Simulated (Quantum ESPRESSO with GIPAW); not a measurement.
# Reading a static ¹³C powder pattern: CO₂

CO₂ in the tetragonal space group P4₂/mnm. The magnetic shielding tensors come from a GIPAW calculation (PBEsol, Quantum ESPRESSO), after the atoms had been relaxed in the given cell. Shifts (zero: tetramethylsilane) follow from the shieldings by a line fitted to 6 measured values of other solids, which scatter about it by 0.8 ppm. The plot shows what the C site would give in a powder that doesn't spin, from the shielding tensor alone; couplings to other nuclei are left out, and 6.0 ppm of broadening is added.

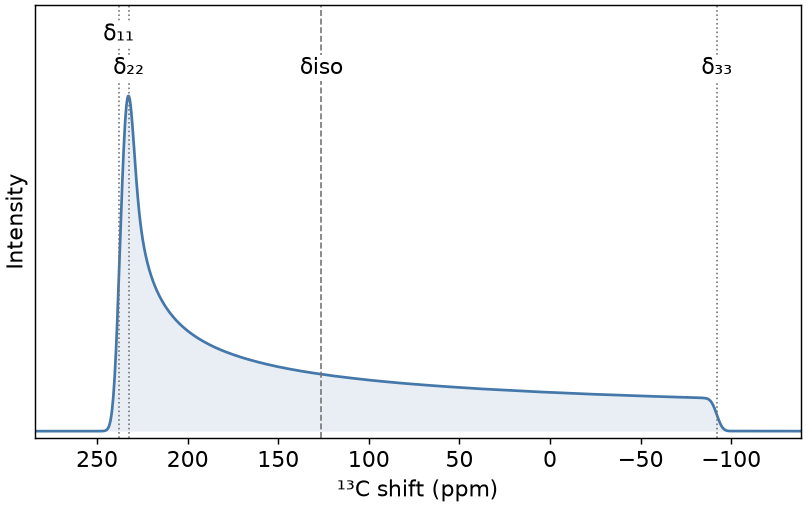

Each C atom has two O at 1.16 Å. The pattern's two ends give δ₁₁ = 238.1 ppm and δ₃₃ = −92.1 ppm, its peak δ₂₂ = 232.6 ppm. The span is 330.2 ppm and the skew 0.97; the mean of the three, 126.2 ppm, is where the line stands under fast magic-angle spinning. A first run gave the cell a pressure of 33 GPa, so it stands for a compressed form.

Wall times in the study that this comes from, which may hold more runs than are used here (PBEsol, CO2, 6 atoms, k-mesh 5×5×4, cutoff 55 Ry), all on 4 MPI ranks of Arm Neoverse V2, shared host:

| program | run | wall time |
| --- | --- | --- |
| Quantum ESPRESSO's pw.x | SCF | 23 s |
| Quantum ESPRESSO's gipaw.x | NMR shieldings | 55 s |

Each time is that of one step. Some steps read the files of earlier runs, which need not all be listed here.

[This study's Quantum ESPRESSO runs used a patched development version (8.0dev).]
